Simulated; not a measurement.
# K2MoO4 (C2/m): V_O (site 2), q = −1, part 2 of 2

Wanted: the geometry of V_O (site 2) at charge −1 in K2MoO4 (C2/m), and the states that it brings. We take a cell of 56 host atoms with 1 O taken out.

Plane-wave PAW DFT, PBEsol and r2SCAN; relaxation and single points of a defect supercell at fixed charge in a uniform background.

So far: The structure; Relaxing the atoms, PBEsol.

### 2. Relaxing the atoms, PBEsol (continued)

Level of this step: plane-wave PAW DFT, PBEsol; relaxation of all atoms of a defect supercell at fixed charge in a uniform background.

The steps of the relaxation:

| step | energy less that of the first step (eV) | largest force component (eV/Å) |
| --- | --- | --- |
| 1 | 0.0000 | 3.8005 |
| 2 | -1.3865 | 0.8138 |
| 3 | -1.5508 | 0.2575 |
| 4 | -1.5474 | 0.2568 |
| 5 | -1.5889 | 0.0553 |
| 6 | -1.5911 | 0.0355 |
| 7 | -1.5924 | 0.0993 |
| 8 | -1.5930 | 0.1034 |
| 9 | -1.5931 | 0.0277 |
| 10 | -1.5935 | 0.0276 |
| 11 | -1.5937 | 0.0249 |
| 12 | -1.5937 | 0.0127 |
| 13 | -1.5937 | 0.0128 |

Relaxation step 4 was tried and not accepted.

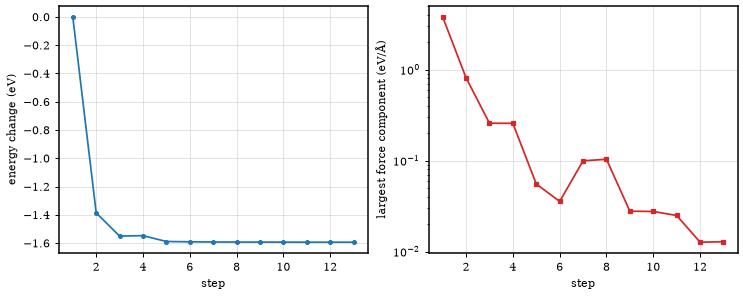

Energy and largest force along the relaxation.

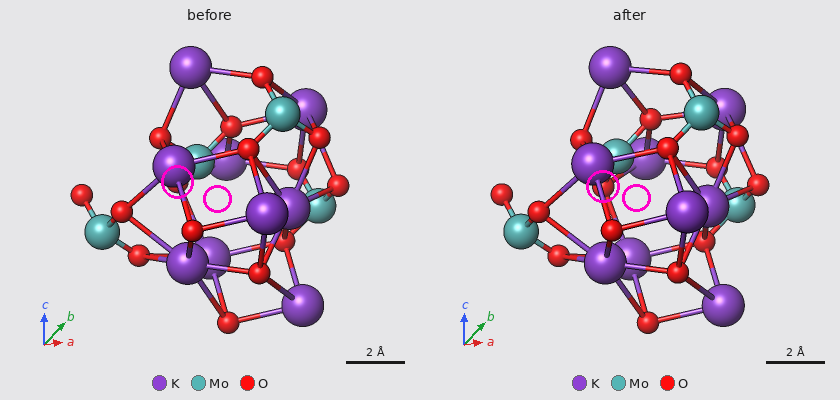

Before and after: the atoms that start within 5 Å of the centre. O29, which moves most, is ringed if it is among them. A ring with no atom in it marks the empty centre.

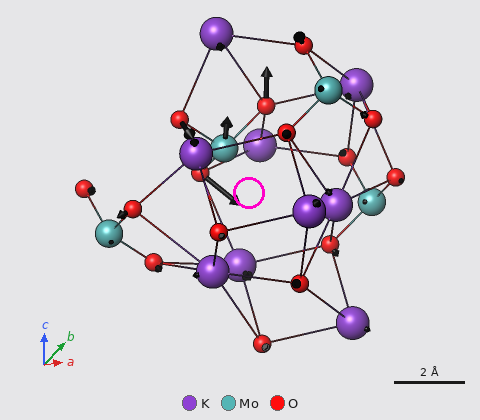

Displacements in the relaxation from the typed sites near the centre, exaggerated, the mean shift taken out; the longest in the cell stands for 0.31 Å. A ring marks the centre wherever it is empty.

The atoms that moved most (Å, from the sites as typed, ahead of the random displacement, the mean shift of all atoms taken out):

| atom | dx | dy | dz | length |
| --- | --- | --- | --- | --- |
| O29 | -0.156 | -0.118 | 0.240 | 0.309 |
| O54 | 0.177 | 0.133 | 0.011 | 0.222 |
| O36 | -0.174 | 0.074 | 0.114 | 0.221 |
| Mo23 | 0.171 | 0.010 | -0.003 | 0.171 |
| O47 | -0.010 | 0.146 | -0.004 | 0.146 |
| K5 | -0.002 | -0.098 | 0.020 | 0.100 |
| O37 | 0.027 | 0.023 | -0.086 | 0.093 |
| O49 | 0.025 | -0.076 | -0.034 | 0.087 |

The largest force component ends at 0.0128 eV/Å, within the tolerance of 0.02 eV/Å. The energy fell by 1.59 eV, counted from the randomly displaced start.

The atoms nearest to the centre after the run:

| atom | distance (Å) |
| --- | --- |
| Mo23 | 1.927 |
| K15 | 2.612 |
| O29 | 2.727 |
| O36 | 2.766 |
| K11 | 2.774 |
| O54 | 3.128 |
| K8 | 3.246 |
| K5 | 3.288 |

### 3. Single point

Defect states can disperse in a cell of this size, so the energy is taken again at a 2×2×2 shifted mesh, on the relaxed structure. This run also reports how far each state near the gap is spread, and the spin density at the nuclei.

The sampling is now a 2×2×2 shifted mesh.

Input file qm1_M1.point/input.yaml:

```yaml
crystal:
  checkpoint: "../qm1_M1.relax.run"
  host: checkpoint
total_charge: -1
basis:
  ecutwfc: 420
  xc_grid: 2
hamiltonian:
  xc: pbesol
kpoints:
  mp_grid: { grid: [2, 2, 2], shift: [0.5, 0.5, 0.5] }
magnetization:
  spin_polarized: true
  initial_magnetization: 1
  spin_locking: { lock_magnetization: hard }
scf:
  occupations: { method: fermi_dirac, width: 0.01 }
  max_iter: 60
output:
  forces: true
  eigenvalues: true
  charged_corrections:
    epsilon: [2.71, 2.75, 2.72]
    static_epsilon: [[6.43, 0.0, -0.24], [0.0, 13.84, 0.0], [-0.24, 0.0, 5.46]]
    defect_position: [0.636566, 0.724673, 0.363434]
  eigenstates: { localisation: true }
  populations: true
  efg: {}
checkpoint:
  read: "../qm1_M1.relax.run"
  write: "../qm1_M1.point.run"
  compress: false
  write_wavefunctions: false
  write_every: 100000
```

Run with:

```bash
$ dft run input.yaml --threads 4 --pin off --max-ram 7536MiB --backend cpu --events-out ev --progress --plain --runs-dir out
```

Numbers of over 12 decimals in the logs are rounded to 6 here.

Log:

```text
[...]
crystal.checkpoint: the structure is that of <dir>, a `relax` run, at its step 13: its result, under pbesol at a charge of -1 e; 55 atoms read, 0 with a starting moment; crystal.structure_sha256 for this input is
Mo: output.efg is read without spin–orbit coupling, which moves field gradients at and beside such atoms by some per cent and up to a factor of two; PAW files take it under magnetization.noncollinear and magnetization.spin_orbit
[...]
Crystal: 55 atoms, lattice volume = 1005.578 Å³
Basis set: ecut = 420 eV, 19613 PW (Γ), exchange–correlation on 144×160×192 points (8 copies of the dense FFT grid, shifted against one another)
Bands: 277, of which v1, the nominal top of the filled ones, is band 222 counted from 1 (221 counted from 0)
Symmetry: 1 space group operations
[...]
k-points: 4 of 8 (time reversal used)
[...]
Starting moments: Σ|m| = 1 μB on 55 of 55 sites; this step starts from the density that it was given
[...]
SCF iter   1: F=—  HF=-80850.106624 eV  |F-HF|=—  |Δ(HF+E_count)|=         —  Δρ=1.67e-3 (↑1.67e-3 ↓9.39e-5)  dr2=8.20e-2  dr2_m=6.32e-3  M=1.000 μB ∫|m|=1.076 μB  β_m=0.30  ethr=2.00e-5  ⟨swp⟩=4.0  Hψ=12867  notcnv=0
[...]
spin=Collinear: Kerker preconditioning applied to the charge; magnetization (m = ρ↑ − ρ↓) channel mixes plain (no charge-response kernel on spin).
SCF iter   2: F=—  HF=-80850.106941 eV  |F-HF|=—  |Δ(HF+E_count)|=   3.18e-4  Δρ=2.06e-3 (↑2.06e-3 ↓1.86e-4)  dr2=1.03e-1  dr2_m=9.33e-3  M=1.000 μB ∫|m|=1.079 μB  β_m=0.19  ethr=1.85e-5  ⟨swp⟩=2.0  Hψ=2815  notcnv=0
[...]
SCF iter  17: F=-80850.104349 eV  HF=-80850.104349 eV  |F-HF|=1.28e-9  |Δ(HF+E_count)|=  1.31e-10  Δρ=2.77e-7 (↑2.77e-7 ↓5.32e-8)  dr2=1.60e-9  dr2_m=1.76e-10  M=1.000 μB ∫|m|=1.072 μB  ethr=2.28e-12  ⟨swp⟩=1.5  Hψ=3012  notcnv=0
SCF 1 converged in 17 iterations: F = -80850.104349 eV  dr2 = 1.60e-9
[...]
SCF converged after 17 iterations
Stability checked in part: among states of this total moment the steps that led to this state did not find it unstable. No probe was made; neither looks for a lower state of another moment (fixed_total_moment; see scf.lower_state_search)
Magnetization: 1.0000 μB (222.0000 up, 221.0000 down)
Absolute magnetization: 1.0769 μB (∫|ρ↑−ρ↓|, with the PAW one-centre terms)
[...]
Per-site moments (μB) at R_I (Å): [(0.000581783, 1.118132), (0.000768313, 1.105141), (0.00131412, 1.070119), [... 52 left out ...]
Free energy (F): -80850.104349 eV
[...]
Internal energy: -80850.098755 eV  (E = F + TS)
E sigma→0 (E₀):  -80850.101552 eV
Entropy (-TS):   -0.005594 eV (-0.102 meV/atom)
Fermi energy:    7.829776 (↑ 7.829898, ↓ 7.145343) eV
[...]
--- Forces (eV/Å), atoms counted from 1 ---
  atom   1  K     -0.00873401     0.00520610    -0.00209032
  atom   2  K     -0.00360533    -0.00198319     0.00008694
  [... 2 atoms left out ...]
  atom   5  K      0.00320762     0.00796069    -0.00493594
  [... 2 atoms left out ...]
  atom   8  K      0.00027101    -0.00548781    -0.00013961
  [... 2 atoms left out ...]
  atom  11  K      0.01028979     0.00284281    -0.00921978
  [... 3 atoms left out ...]
  atom  15  K     -0.01177657     0.00697746    -0.01978701
  [... 7 atoms left out ...]
  atom  23  Mo    -0.03146294    -0.02060542     0.01865589
  [... 5 atoms left out ...]
  atom  29  O      0.00108814    -0.01323624     0.00244181
  [... 6 atoms left out ...]
  atom  36  O      0.01573258     0.02035613    -0.00473900
  [... 11 atoms left out ...]
  atom  48  O     -0.00833698     0.00489085     0.02686640
  [... 2 atoms left out ...]
  atom  51  O     -0.01512804     0.00137670     0.00185224
  [... 2 atoms left out ...]
  atom  54  O      0.02587570     0.01149717     0.00711497
  [... 1 atom left out ...]
  max |Σ_I F_I| component: 1.33e-5 eV/Å
--- PAW observables at the nuclei: V_zz in 10²¹ V/m², potentials from the cell's mean, atoms counted from 1 ---
  [... 8 lines on atoms farther from the defect left out ...]
  atom   5  K  V_zz =    +1.530143   η = 0.4822   by run symmetry: allowed
            electrostatic potential = -2065.205866 V   contact ρ = 34665.459849 e/Å³   contact ρ_s (e/Å³): all electrons +0.019795, valence +0.019931
  [... 4 lines on atoms farther from the defect left out ...]
  atom   8  K  V_zz =    +1.530790   η = 0.5299   by run symmetry: allowed
[...]
atom  11  K  V_zz =    -1.799215   η = 0.1392   by run symmetry: allowed
[...]
atom  15  K  V_zz =    -1.394555   η = 0.6451   by run symmetry: allowed
[...]
atom  23  Mo V_zz =   +14.069609   η = 0.0246   by run symmetry: allowed
[...]
atom  29  O  V_zz =    +4.603380   η = 0.1333   by run symmetry: allowed
[...]
atom  36  O  V_zz =    +3.692459   η = 0.3192   by run symmetry: allowed
[...]
atom  48  O  V_zz =    +1.094289   η = 0.9211   by run symmetry: allowed
[...]
atom  51  O  V_zz =    +1.095667   η = 0.8460   by run symmetry: allowed
[...]
atom  54  O  V_zz =    +2.180301   η = 0.4538   by run symmetry: allowed
[...]
--- Charged-cell corrections in eV (Makov–Payne, q = -1.000 e, ε = [2.710, 2.750, 2.720] of the electrons, [[6.430, 0.000, -0.240], [0.000, 13.840, 0.000], [-0.240, 0.000, 5.460]] with the ions) ---
[...]
F Makov-Payne    = n/a  (the rows are of the electrons' constant alone; dft place-levels tells what screens the charge)
[...]
--- Band table (eV; the first three rows and the last of 8) ---
[...]
[... further k-points left out ...]
--- Löwdin populations: 55 sites ---
  site symbol       q [e]    m [muB]
     0      K      8.1977     0.0032
     1      K      8.1959     0.0030
  [... 2 atoms left out ...]
     4      K      8.2228     0.0009
  [... 2 atoms left out ...]
     7      K      8.2265     0.0003
  [... 2 atoms left out ...]
    10      K      8.2210     0.0076
  [... 3 atoms left out ...]
    14      K      8.2671    -0.0004
  [... 7 atoms left out ...]
    22     Mo     13.2209     0.3207
  [... 5 atoms left out ...]
    28      O      6.7272    -0.0056
  [... 6 atoms left out ...]
    35      O      6.7370     0.0222
  [... 11 atoms left out ...]
    47      O      6.7270     0.0039
  [... 2 atoms left out ...]
    50      O      6.7276     0.0038
  [... 2 atoms left out ...]
    53      O      6.7562     0.0601
  [... 1 atom left out ...]
  spilling = 0.006111 (of n_electrons = 443.000000)
```

It took 4.1 min on 4 threads of Arm Neoverse V1, shared host; peak memory 5.4 GiB; 16 min of CPU time.

Reading the cycles: dr2 is the Hartree energy of the density residual (eV), the measure of convergence; HF is the Harris–Foulkes estimate of the energy, which meets the free energy F at convergence.

Under PBEsol at a 2×2×2 shifted mesh the largest force component on this structure is 0.05 eV/Å.

From eigenstates.tsv, first k-point; energies on the run's zero. The participation number counts the atoms that a state is spread over, of 55; bands count from 0.

| spin | band | energy (eV) | occupation | participation | largest share on | share |
| --- | --- | --- | --- | --- | --- | --- |
| down | 215 | 3.272 | 1.00 | 15.1 | O52 | 0.12 |
| down | 216 | 3.304 | 1.00 | 18.3 | O30 | 0.08 |
| down | 217 | 3.331 | 1.00 | 7.7 | O29 | 0.24 |
| down | 218 | 3.416 | 1.00 | 5.3 | O29 | 0.29 |
| down | 219 | 3.561 | 1.00 | 3.9 | O54 | 0.41 |
| down | 220 | 6.396 | 1.00 | 2.5 | Mo23 | 0.62 |
| down | 221 | 7.895 | 0.00 | 19.8 | Mo19 | 0.11 |
| down | 222 | 8.004 | 0.00 | 18.7 | Mo24 | 0.13 |
| down | 223 | 8.018 | 0.00 | 16.2 | Mo22 | 0.16 |
| down | 224 | 8.027 | 0.00 | 18.6 | Mo24 | 0.12 |
| down | 225 | 8.059 | 0.00 | 16.5 | Mo20 | 0.15 |
| up | 216 | 3.300 | 1.00 | 19.0 | O30 | 0.08 |
| up | 217 | 3.318 | 1.00 | 9.1 | O29 | 0.21 |
| up | 218 | 3.397 | 1.00 | 5.7 | O29 | 0.28 |
| up | 219 | 3.543 | 1.00 | 4.1 | O54 | 0.39 |
| up | 220 | 6.278 | 1.00 | 2.5 | Mo23 | 0.63 |
| up | 221 | 7.802 | 0.94 | 19.3 | Mo23 | 0.13 |
| up | 222 | 7.843 | 0.22 | 5.5 | Mo23 | 0.39 |
| up | 223 | 7.948 | 0.00 | 11.5 | Mo21 | 0.19 |
| up | 224 | 7.969 | 0.00 | 18.0 | Mo20 | 0.14 |
| up | 225 | 7.982 | 0.00 | 16.4 | Mo19 | 0.16 |
| up | 226 | 7.995 | 0.00 | 14.4 | Mo17 | 0.20 |

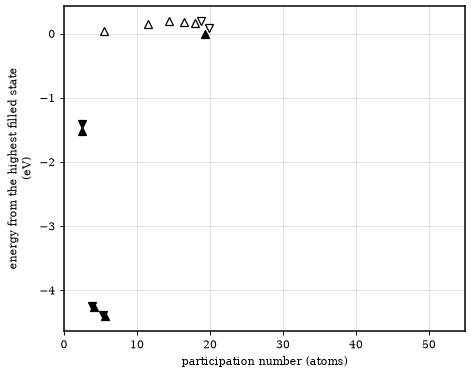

States next to the filling edge at the first k-point: energy against spread. Filled marks are occupied, open marks empty; triangles up and down are the spins.

Valence electrons by atom (Löwdin), nearest atoms first, with the excess over far atoms of the same element, which can also hold differences between inequivalent host sites (the log counts sites from 0):

| atom | distance from the centre (Å) | electrons | excess |
| --- | --- | --- | --- |
| Mo23 | 1.93 | 13.221 | 0.737 |
| K15 | 2.61 | 8.267 | 0.071 |
| O29 | 2.73 | 6.727 | 0.009 |
| O36 | 2.77 | 6.737 | 0.019 |
| K11 | 2.77 | 8.221 | 0.025 |
| O54 | 3.13 | 6.756 | 0.039 |
| K8 | 3.25 | 8.226 | 0.030 |
| K5 | 3.29 | 8.223 | 0.027 |

The largest moments in the atoms' spheres: Mo23 0.15, O54 0.04, Mo19 0.04, Mo24 0.04, Mo21 0.04, Mo17 0.03 μB.

Contact couplings A = (2/3) μ0 ge μB gN μN ρs / (2S h), for each element's most abundant magnetic isotope:

| atom | isotope | distance from the centre (Å) | contact spin density (e/Å³) | A (MHz) |
| --- | --- | --- | --- | --- |
| Mo23 | 95Mo | 1.93 | -0.237 | 10.3 |
| Mo19 | 95Mo | 5.32 | -0.140 | 6.1 |
| Mo24 | 95Mo | 5.62 | -0.134 | 5.8 |
| Mo21 | 95Mo | 5.59 | -0.126 | 5.5 |
| Mo22 | 95Mo | 6.06 | -0.107 | 4.6 |
| Mo17 | 95Mo | 4.39 | -0.101 | 4.4 |
| Mo20 | 95Mo | 4.41 | -0.0942 | 4.1 |
| K6 | 39K | 5.66 | 0.112 | 3.5 |
| K11 | 39K | 2.77 | 0.0921 | 2.9 |
| Mo18 | 95Mo | 4.19 | -0.0522 | 2.3 |

### 4. Single point, r2SCAN

r2SCAN on the same structure is run to see how far the result rests on the functional, though not on the errors that semilocal functionals share; the sampling changes too, to one point at (¼, ¼, ¼), so differences hold both changes. This run also reports how far each state near the gap is spread, and the spin density at the nuclei.

The sampling is now one point at (¼, ¼, ¼).

qm1_M1.r2scan/input.yaml, as its differences from qm1_M1.point/input.yaml of step 3:

```diff
@@ -5,8 +5,8 @@
 basis:
-  ecutwfc: 420
+  ecutwfc: 500
   xc_grid: 2
 hamiltonian:
-  xc: pbesol
+  xc: r2scan
 kpoints:
-  mp_grid: { grid: [2, 2, 2], shift: [0.5, 0.5, 0.5] }
+  mp_grid: { grid: [1, 1, 1], shift: [0.25, 0.25, 0.25] }
 magnetization:
@@ -29,4 +29,3 @@
 checkpoint:
-  read: "../qm1_M1.relax.run"
-  write: "../qm1_M1.point.run"
+  write: "../qm1_M1.r2scan.run"
   compress: false
```

Log:

```text
[...]
Warning: This run holds its total moment fixed (magnetization.spin_locking.lock_magnetization: hard) and mixes its density by anderson or broyden (scf.mixing.algorithm, typed or taken by auto). [...]
[...]
Crystal: 55 atoms, lattice volume = 1005.578 Å³
Basis set: ecut = 500 eV, 25525 PW (Γ), exchange–correlation on 144×180×200 points (8 copies of the dense FFT grid, shifted against one another)
Bands: 277, of which v1, the nominal top of the filled ones, is band 222 counted from 1 (221 counted from 0)
Symmetry: 1 space group operations
[...]
k-points: 1
[...]
Starting moments: Σ|m| = 1 μB on 1 of 55 sites
[...]
atom  54  O  V_zz =    +2.020874   η = 0.5590   by run symmetry: allowed
[...]
--- Band table (eV) ---
[...]
--- Löwdin populations: 55 sites ---
  site symbol       q [e]    m [muB]
     0      K      8.1853     0.0029
     1      K      8.1839     0.0029
[...]
4      K      8.2111     0.0011
[...]
7      K      8.2137     0.0003
[...]
10      K      8.1982     0.0027
[...]
14      K      8.2446    -0.0003
[...]
22     Mo     13.1461     0.3585
[...]
28      O      6.7768    -0.0105
  [... 6 atoms left out ...]
    35      O      6.7877     0.0153
  [... 11 atoms left out ...]
    47      O      6.7653     0.0004
  [... 2 atoms left out ...]
    50      O      6.7648     0.0018
  [... 2 atoms left out ...]
    53      O      6.8061     0.0506
  [... 1 atom left out ...]
  spilling = 0.005880 (of n_electrons = 443.000000)
[key lines of the parts left out:]
SCF converged after 29 iterations
Magnetization: 1.0000 μB (222.0000 up, 221.0000 down)
Free energy (F): -82080.686886 eV
Fermi energy:    7.863252 (↑ 7.863252, ↓ 7.170528) eV
```

It took 4.3 min on 4 threads; peak memory 4.1 GiB; 17 min of CPU time.

Under r2SCAN at one point at (¼, ¼, ¼) the largest force component on this structure is 0.18 eV/Å, so it isn't at rest in these settings.

The largest moments in the atoms' spheres: Mo23 0.17, Mo19 0.05, Mo24 0.04, O54 0.04, Mo21 0.04, Mo17 0.04 μB.

Contact couplings A = (2/3) μ0 ge μB gN μN ρs / (2S h), for each element's most abundant magnetic isotope:

| atom | isotope | distance from the centre (Å) | contact spin density (e/Å³) | A (MHz) |
| --- | --- | --- | --- | --- |
| Mo23 | 95Mo | 1.93 | -0.546 | 23.7 |
| Mo19 | 95Mo | 5.32 | -0.330 | 14.3 |
| Mo24 | 95Mo | 5.62 | -0.310 | 13.5 |
| Mo21 | 95Mo | 5.59 | -0.280 | 12.1 |
| Mo17 | 95Mo | 4.39 | -0.268 | 11.6 |

From the caveats of place-levels on the PBEsol run of this state at a 2×2×2 shifted mesh, each cut to its opening words:

- charge −1 (1 μB): it parts from the run at its places by a charge that spreads by about 2.5 Å along one vector (1.6 Å or more is wide), by its potential at epsilon [2.71, 2.75, [...]
- charge −1 (1 μB): a band-filling correction moves a carrier to the host's band edge, which changes its energy by -0.167 eV
- charge −1 (1 μB): its displacements don't fall off away from the defect: farther atoms stand 0.05 Å off the host's places

### 5. Results

* charge: −1
* total moment: 1.00 μB, locked in the input
* energy gained in the first finished relaxation of this state as set up: 1.59 eV, from the randomly displaced start
* largest displacement from the ideal sites (PBEsol): 0.31 Å
* atoms nearest to the centre (PBEsol): Mo 1.93, K 2.61, O 2.73, O 2.77, K 2.77, O 3.13 Å
* states at the filling edge (PBEsol, 2×2×2 shifted mesh): filled in part
* states at the filling edge (r2SCAN, one point at (¼, ¼, ¼)): filled in part

At charge −1 the cell relaxes by 1.59 eV from its start (a figure that depends in part on that start) in its first finished relaxation; after the last one (PBEsol) atoms stand up to 0.31 Å from the ideal sites. place-levels (PBEsol) holds charge −1 at 1 μB, and puts (0/−1) at 4.33 eV (with band filling) above the valence top, with a gap of 4.33 eV. The energy fell by 1.594 eV from the randomly displaced start; against the sites as typed, O29 ends farthest off, by 0.31 Å, once the mean shift is taken out. Against a neutral run at the same places, place-levels reads the difference in charge as wide (2.46 Å where it is widest against the cell, wide from 1.62 Å); the carrier so read can be that of either run. Under PBEsol at a 2×2×2 shifted mesh, some levels at the filling edge are filled in part, under a smearing of 0.01 eV. Under PBEsol at a 2×2×2 shifted mesh, the place-levels run that reads this state adds a band-filling term of -0.17 eV, which it does where it finds carriers beyond a band edge of the host. Under PBEsol the spin or a carrier reads as spread out; as far as it is, those hyperfine couplings shrink as the cell grows and aren't those of a centre alone. Under r2SCAN at one point at (¼, ¼, ¼), some levels at the filling edge are filled in part, under a smearing of 0.01 eV. Under r2SCAN at one point at (¼, ¼, ¼), the place-levels run that reads this state adds a band-filling term of -0.11 eV, which it does where it finds carriers beyond a band edge of the host. Keep in mind (PBEsol results): PBEsol makes the gap too small and tends to spread out bound carriers.

[Logs are printed without paths, hosts, clocks, repeated set-up lines and the standing remarks that a program may print on its own settings, such as how far it seeks lower states.]

[Hosts, paths, dates, database ids (printed as entryN), source tags and the programs' standing remarks are cut or masked in the printed files.]

[A defect's name tells the site on which it was built; relaxed atoms can leave that site.]

[For some hosts the program warned that the k-mesh of the response run may be too coarse for force constants and the static dielectric constant; such warnings are not shown here.]
